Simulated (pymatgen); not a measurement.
# Powder pattern of InNi₂SbO₆

InNi₂SbO₆ (space group R3, No. 146), with a = 5.286 Å and c = 14.240 Å (computed by DFT). The X-ray powder pattern was calculated from the crystal structure from 10° to 55° for Cu Kα₁ radiation (1.5406 Å) (kinematic theory, neutral, spherical atoms, B factors of 0.8 to 1.2 Å²). Lines under 1 % of the strongest are left out.

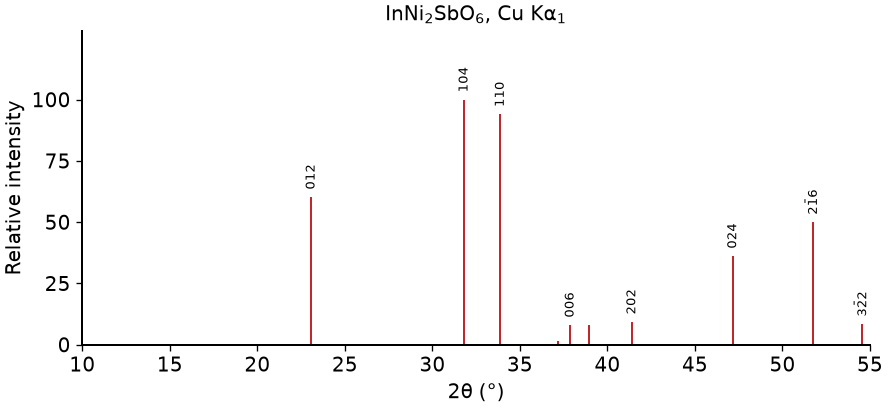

The highest line, (104), stands at 2θ = 31.82° (d = 2.810 Å). The next strongest, (110) at 33.89°, reaches 94 % of it. Five lines reach a fifth of the strongest: (012), (104), (110), (024) and (21̄6). The first line, (012) at 23.08°, comes from the widest-spaced planes that reflect noticeably, 3.851 Å apart.

Run time: 2.4 s on 1 thread of Arm Neoverse N1, shared host (pymatgen, X-ray powder pattern, InNi2SbO6).
